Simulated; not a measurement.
# Relaxation around Cl on the O site in MgO

Cl on the O site in MgO, a crystal with space group Fm3̄m: charge state −1, in a supercell of 54 atoms. The atoms were relaxed with r²SCAN.

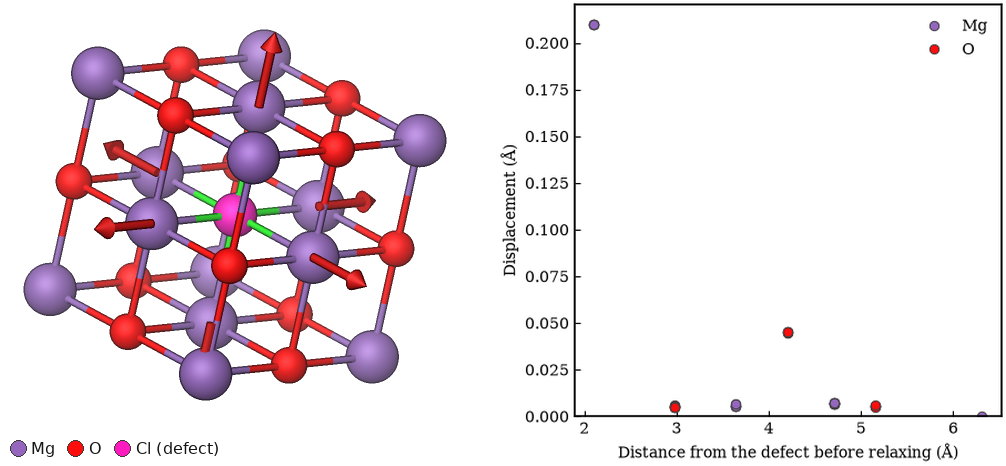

Left: the surroundings of the defect before relaxing, with arrows 7 times as long as the displacements. Right: how far each other atom moves.

The nearest neighbours of the Cl atom are six Mg. Their distance from it grows from 2.10 to 2.31 Å on average. The largest displacement of another atom is 0.21 Å; beyond 4.5 Å, half the shortest distance between a defect and its periodic image, no atom moves by more than 0.01 Å.

Run time: 56 s on 4 threads of Arm Neoverse V2, shared host (relaxation of atoms, r2SCAN, Mg27ClO26, 54 atoms, charge -1, k-mesh 1×1×1, cutoff 500 eV).
